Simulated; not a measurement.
# What the image correction does: Li_Ba in BaLiF₃

Li on a Ba site (Li_Ba) in BaLiF₃ (Pm3̄m), in a supercell of 80 atoms. The total energies were computed with PBEsol. The same total energies are turned into formation energies twice: with the image charges screened by the host's static dielectric constant, and with the electronic dielectric constant.

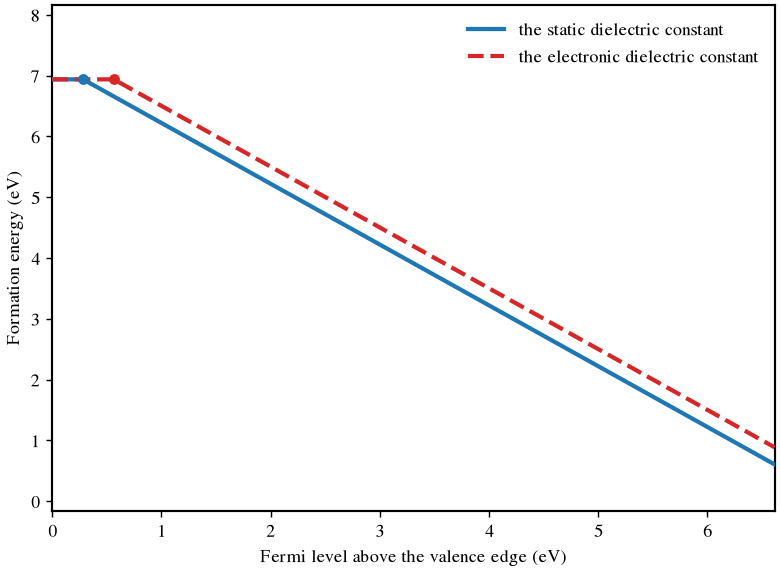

| charge state | static dielectric constant (eV) | the electronic dielectric constant (eV) | difference (eV) |
| --- | --- | --- | --- |
| 0 | 6.94 | 6.94 | 0.00 |
| −1 | 7.22 | 7.50 | 0.28 |

The ions were relaxed, so their share of the screening is missing; the state −1 shifts up by 0.28 eV, while the neutral one stays. ε(0/−1) moves from 0.28 to 0.56 eV above the valence edge. Energies are for the Fermi level at the valence edge, with pure elements as references.

Measured cost of this study's runs, whether or not they are used above, all on 4 threads of Arm Neoverse V1, shared host:

| run | level | formula | atoms | charge | k-mesh | cutoff | runs | wall time |
| --- | --- | --- | --- | --- | --- | --- | --- | --- |
| relaxation of atoms | PBEsol | Ba15Li17F48 | 80 | -1 | 1×1×1 | 420 eV | 1 | 2.8 min |
| relaxation of atoms | PBEsol, spin-polarised | Ba15Li17F48 | 80 | 0 | 1×1×1 | 420 eV | 1 | 9.8 min |
| SCF | PBEsol | BaLiF3 | 80 | 0 | 1×1×1 | 420 eV | 1 | 16 s |
| SCF and bands | PBEsol | BaLiF3 | 5 | 0 | 7×7×7 | 420 eV | 2 | 1.6 s each |
| SCF, from a saved state | PBEsol | Ba15Li17F48 | 80 | -1 | 2×2×2 | 420 eV | 1 | 2.3 min |
| SCF, from a saved state | PBEsol, spin-polarised | Ba15Li17F48 | 80 | 0 | 2×2×2 | 420 eV | 1 | 7.9 min |
| SCF and fields at the nuclei, from a saved state | PBEsol, spin-polarised | Ba15Li17F48 | 80 | 0 | 2×2×2 | 420 eV | 1 | 5.9 min |
| SCF | PBEsol | BaLiF3 | 80 | 0 | 2×2×2 | 420 eV | 1 | 31 s |
| place-levels (post-processing) | PBEsol | Ba15Li17F48 | 80 | 0 | – | – | 1 | 0.28 s |
| place-levels (post-processing) (altered settings) | PBEsol | Ba15Li17F48 | 80 | 0 | – | – | 1 | 0.28 s |

Each time is that of one step. Some steps read the files of earlier runs, which need not all be listed here.
